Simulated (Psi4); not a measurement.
# SO2F2 (sulfuryl fluoride): TPSS/6-311+G(d,p)

What is the vertical singlet–triplet gap of SO2F2 (sulfuryl fluoride) at TPSS/6-311+G**? 

Program for the calculation: Psi4 1.11.

3 further runs of the same task are left out: 3 set aside as unsound or not needed.

**Measured values to compare with.**

NIST CCCBDB quotes, for the gas: dipole moment 1.12 D.

The results are compared with them further down.

### Step 1. Starting point

SO2F2: 5 atoms, total charge 0, spin state singlet. SMILES: `O=S(=O)(F)F`. The coordinates come from a PBE0-D4/def2-TZVP relaxation.

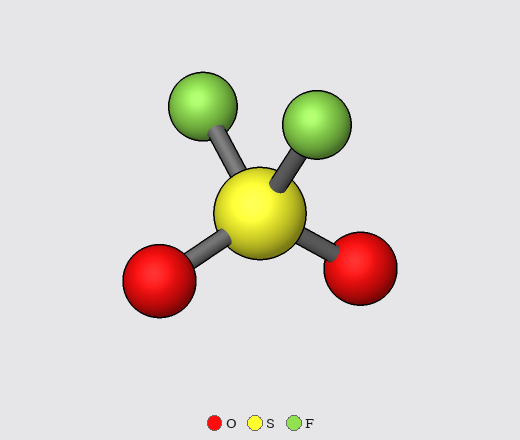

Viewed from a chosen angle; oxygen red, sulfur yellow, fluorine green.

### Step 2. Energy and forces at TPSS/6-311+G(d,p)

f2o2s.xyz

```xyz
5
F2O2S
O     -0.388200    -0.151100     1.421700
S      0.070900    -0.096900     0.095900
O      1.129600    -0.862200    -0.418700
F     -1.140900    -0.267600    -0.837400
F      0.328600     1.377800    -0.261400
```

run_ase.py

```python
import numpy as np
from ase.calculators.psi4 import Psi4
from ase.io import read

atoms = read('f2o2s.xyz')
calc = Psi4(atoms=atoms, method='tpss', basis='6-311+G**', memory='1600MB', num_threads=1, charge=0, multiplicity=1, label='psi4-calc', reference='rks')
calc.psi4.set_options({'puream': True, 'e_convergence': 1e-09, 'd_convergence': 1e-08, 'scf_type': 'pk', 'dft_radial_points': 99, 'dft_spherical_points': 590})
atoms.calc = calc

forces = atoms.get_forces()
print(f'energy: {atoms.get_potential_energy():.6f} eV')
print('forces / eV A^-1')
print(np.round(forces, 5))
```

Launch:

```sh
$ python run_ase.py
```

psi4-calc.dat, shortened:

```text
[...]
  Running in c1 symmetry.
[...]
  Nuclear repulsion =  291.836081150759412
[...]
  Multiplicity = 1
[...]
  Nalpha       = 25
  Nbeta        = 25
[...]
    Number of basis functions: 118
[...]
   @RKS iter   1:  -748.02464302957685    9.14601e-01   9.34391e-03 ADIIS/DIIS
[...]
   @RKS iter  13:  -748.41564857165724   -1.93268e-12   6.49749e-10 DIIS
[...]
    Orbital Energies [Eh]
    ---------------------
    Doubly Occupied:
       1A    -88.667837     2A    -24.504919     3A    -24.504902
       4A    -18.952411     5A    -18.952397     6A     -8.032789
       7A     -6.013137     8A     -6.012296     9A     -6.008805
      10A     -1.301676    11A     -1.229037    12A     -1.106572
      13A     -1.043854    14A     -0.688533    15A     -0.610175
      16A     -0.543282    17A     -0.530173    18A     -0.483411
      19A     -0.473684    20A     -0.453229    21A     -0.439406
      22A     -0.401634    23A     -0.388021    24A     -0.349905
      25A     -0.334307
[...]
  @RKS Final Energy:  -748.41564857165724
   => Energetics <=
    Nuclear Repulsion Energy =            291.8360811507594121
    One-Electron Energy =               -1612.7531070623356300
    Two-Electron Energy =                 636.5616219313506008
    DFT Exchange-Correlation Energy =     -64.0602445914315410
    Empirical Dispersion Energy =           0.0000000000000000
    VV10 Nonlocal Energy =                  0.0000000000000000
    Total Energy =                       -748.4156485716572433
[...]
 Multipole Moments:
 ------------------------------------------------------------------------------------
     Multipole            Electronic (a.u.)      Nuclear  (a.u.)        Total (a.u.)
 ------------------------------------------------------------------------------------
 L = 1.  Multiply by 2.5417464519 to convert [e a0] to [Debye]
 Dipole X            :         -0.9128532            0.7479968           -0.1648564
 Dipole Y            :          1.2475518           -1.0223140            0.2252378
 Dipole Z            :         -1.2350124            1.0118444           -0.2231680
 Magnitude           :                                                    0.3573704
[...]
  -Total Gradient:
     Atom            X                  Y                   Z
    ------   -----------------  -----------------  -----------------
       1        0.017099684426     0.001141412591    -0.046902129570
       2       -0.008668985876     0.011843425162    -0.011814839078
       3       -0.037539288377     0.026759123826     0.019339068018
       4        0.037055075772     0.005266095753     0.028535222571
       5       -0.007908840032    -0.045060497433     0.010888658963
[...]
```

Standard output:

```text
energy: -20365.427120 eV
forces / eV A^-1
[[-0.8793  -0.05869  2.4118 ]
 [ 0.44578 -0.60901  0.60754]
 [ 1.93035 -1.37601 -0.99445]
 [-1.90545 -0.27079 -1.46734]
 [ 0.40669  2.3171  -0.55992]]
```

Run time: 49 s. Hardware: 1 thread of AMD EPYC 7B13 (Zen 3), shared host; peak memory 0.72 GiB.

### Step 3. The triplet: a single-point energy at UTPSS/6-311+G(d,p)

f2o2s.xyz is that of step 2.

run.py

```python
import psi4

psi4.set_memory(1600000000)
psi4.set_num_threads(1)
psi4.set_output_file('f2o2s.out', False)

with open('f2o2s.xyz') as f:
    atoms = ''.join(f.readlines()[2:])
geom = psi4.geometry('0 3\n' + atoms + 'symmetry c1\nno_reorient\nno_com')

psi4.set_options({
    'basis': '6-311+G**',
    'reference': 'uks',
    'puream': True,
    'e_convergence': 1e-09,
    'd_convergence': 1e-08,
    'scf_type': 'pk',
    'dft_radial_points': 99,
    'dft_spherical_points': 590,
    'maxiter': 200,
})

energy_value, wavefunction = psi4.energy('tpss', return_wfn=True)
psi4.oeprop(wavefunction, 'LOWDIN_CHARGES', 'QUADRUPOLE', 'MULLIKEN_CHARGES')
print('E =', round(energy_value, 9))
```

Launch:

```sh
$ python run.py
```

f2o2s.out, shortened:

```text
[...]
  Running in c1 symmetry.
[...]
  Nuclear repulsion =  291.836081150759412
[...]
  Multiplicity = 3
[...]
  Nalpha       = 26
  Nbeta        = 24
[...]
    Number of basis functions: 118
[...]
   @UKS iter   1:  -747.85077805125059    1.08847e+00   7.94552e-03 DIIS/ADIIS
[...]
   @UKS iter  17:  -748.14264313567605   -2.61480e-12   5.55202e-09 DIIS
[...]
   @S^2 Observed:                2.005401465E+00
[...]
  @UKS Final Energy:  -748.14264313567605
   => Energetics <=
    Nuclear Repulsion Energy =            291.8360811507594121
    One-Electron Energy =               -1611.8531928320021507
    Two-Electron Energy =                 635.8966661965891944
    DFT Exchange-Correlation Energy =     -64.0221976510223953
    Empirical Dispersion Energy =           0.0000000000000000
    VV10 Nonlocal Energy =                  0.0000000000000000
    Total Energy =                       -748.1426431356760531
[...]
 Multipole Moments:
 ------------------------------------------------------------------------------------
     Multipole            Electronic (a.u.)      Nuclear  (a.u.)        Total (a.u.)
 ------------------------------------------------------------------------------------
 L = 1.  Multiply by 2.5417464519 to convert [e a0] to [Debye]
 Dipole X            :          0.4695453           -0.4631719            0.0063735
 Dipole Y            :         -0.6420392            0.6330583           -0.0089810
 Dipole Z            :          0.6338787           -0.6251214            0.0087573
 Magnitude           :                                                    0.0140702
 L = 2.  Multiply by 1.3450342976 to convert [e a0^2] to [Debye ang]
 Quadrupole XX       :       -113.2913072           86.3507369          -26.9405703
 Quadrupole XY       :          2.1678029           -2.1774456           -0.0096427
[...]
  Mulliken Charges: (a.u.)
   Center  Symbol    Alpha    Beta     Spin     Total
       1     O     3.99245  3.70522  0.28723  0.30234
       2     S     8.99707  7.67849  1.31859 -0.67556
       3     O     3.99231  3.70530  0.28701  0.30239
       4     F     4.50908  4.45552  0.05357  0.03540
       5     F     4.50909  4.45548  0.05360  0.03543
   Total alpha = 26.00000, Total beta = 24.00000, Total charge =  0.00000
  Lowdin Charges: (a.u.)
   Center  Symbol    Alpha    Beta     Spin     Total
       1     O     4.46929  3.85259  0.61671 -0.32188
[...]
```

On the terminal:

```text
E = -748.142643136
```

Wall time 85 s (1 thread of AMD EPYC 7B13 (Zen 3), shared host); peak memory 0.71 GiB.

### Step 4. What came out

At TPSS/6-311+G**:

| quantity | value |
| --- | --- |
| singlet: total energy | -748.41565 Eh |
| singlet: dipole moment | 0.91 D |
| singlet: HOMO energy | -9.10 eV |
| singlet: LUMO energy | -1.56 eV |
| singlet: HOMO–LUMO gap | 7.54 eV |
| singlet: largest force on an atom | 2.571 eV/Å |
| triplet: total energy | -748.14264 Eh |
| triplet: dipole moment | 0.04 D |
| triplet: HOMO energy (highest over α and β) | -2.31 eV |
| triplet: ⟨S²⟩ | 2.005 |
| vertical energy of the triplet above the singlet | 7.429 eV |

**Reading.** At this shape the triplet lies 7.43 eV (171 kcal/mol) above the singlet. The largest force (singlet) is 2.57 eV/Å: the shape isn't a stationary point for this species at this level. At TPSS/6-311+G**: Experiment gives 1.12 D for the dipole moment (NIST CCCBDB), so the computed value is 0.21 D (19 %) too low.
